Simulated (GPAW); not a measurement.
# Optical response of PbI₂

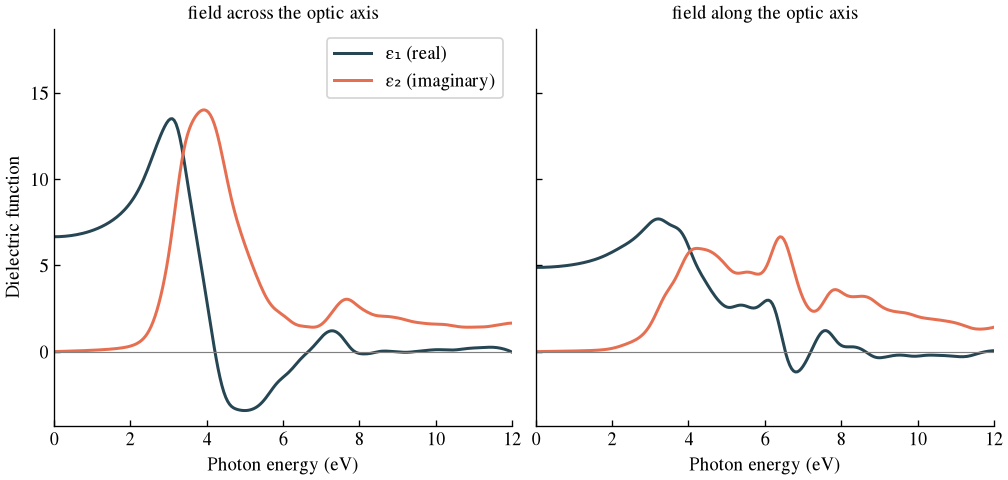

PbI₂, trigonal, space group P3̄m1 (No. 164), with a = 4.555 Å and c = 6.977 Å. The response was computed with LDA in GPAW, in the random-phase approximation with local fields, on a mesh of 12 × 12 × 12 k-points, with Lorentzian lines of 0.20 eV full width, widened afterwards by a Gaussian of 0.40 eV to dampen the ripples of the k-mesh.

The curve of ε₁ starts from ε∞ = 6.65 with the field across the optic axis, which gives a refractive index of 2.58 for light well below the gap. ε₂ is largest at 4.0 eV, where it reaches 14.0, with a further clear peak at 7.7 eV. ε₁ first turns negative at 4.2 eV. With the field along the optic axis, ε₁ starts from 4.88 (an index of 2.21). ε₂ is largest at 6.4 eV, where it reaches 6.66, with further clear peaks at 4.2 and 7.8 eV. ε₁ first turns negative at 6.5 eV. The smallest vertical gap on the mesh is 2.02 eV.

Weak waves in the curves can still stem from the k-mesh. The attraction between electron and hole is left out; it would move strength to lower energies. Two errors of the gap work against each other: LDA as a rule makes it too small, and leaving out spin–orbit coupling, which is sizeable for Pb and I, as a rule makes it too large.

Measured cost of this study's runs, whether or not they are used above (GPAW, LDA, PbI2, 3 atoms, cutoff 250 eV), all on 1 thread of Arm Neoverse V2, shared host:

| run | k-mesh | local-field cutoff | wall time |
| --- | --- | --- | --- |
| SCF | 6×6×4 | – | 7.8 s |
| states at fixed density | 12×12×12 | – | 9.7 min |
| dielectric function | 12×12×12 | 60 eV | 69 s |

Each time is that of one step. Some steps read the files of earlier runs, which need not all be listed here.
